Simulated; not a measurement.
# Phonon dispersion of BeSe

BeSe, cubic, space group F4̄3m (No. 216), a = 5.178 Å. The phonons were computed with PBE by linear response on a 4 × 4 × 4 mesh of wavevectors (a plane-wave cutoff of 420 eV and 8 × 8 × 8 k-points), at the computed lattice constants. Acoustic and optical branches have colours of their own. The density of states is smoothed a little.

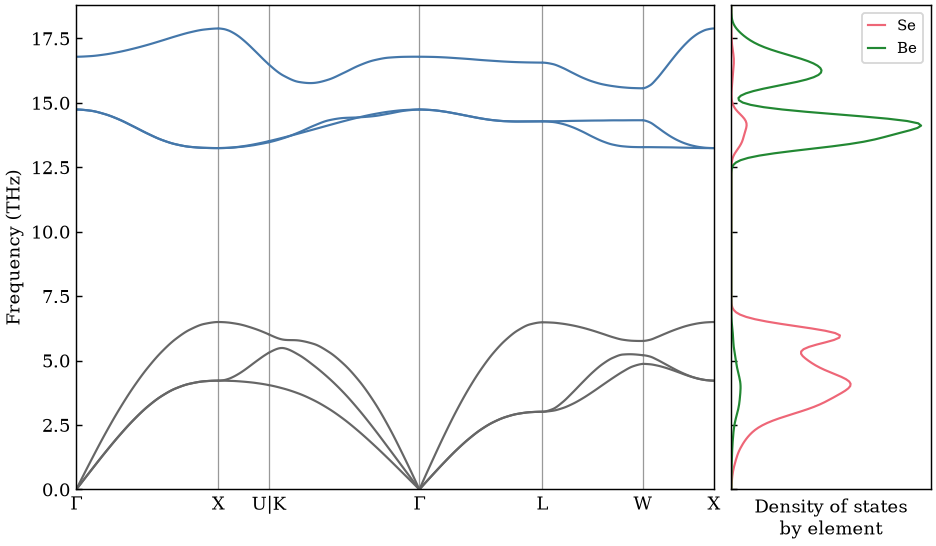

The primitive cell holds two atoms, which makes six branches: three acoustic ones and three optical ones. A gap from 6.50 to 13.24 THz parts the acoustic from the optical branches. Under the gap Se carries about 95 % of the kinetic energy, over it Be carries about 95 %. Half of the modes lie below 6.51 THz, and the density of states is highest near 14.12 THz. The slopes of the acoustic branches next to Γ give speeds of sound towards X of 3.7 km/s for the two transverse waves and 5.6 km/s for the longitudinal one. Along Γ–X, for example, the two lowest branches coincide: they are the transverse acoustic pair, which reaches 4.22 THz at X. Close to Γ the long-range electric field of the longitudinal optical vibrations matters: towards X the highest mode starts at 16.79 THz, while without that field no zone-centre mode would lie above 14.74 THz.

Cost of the run (DFPT phonons, PBE, BeSe, 2 atoms, k-mesh 8×8×8, cutoff 420 eV, q-mesh 4×4×4): 2.4 min of wall time on 2 threads of Arm Neoverse V2, shared host.
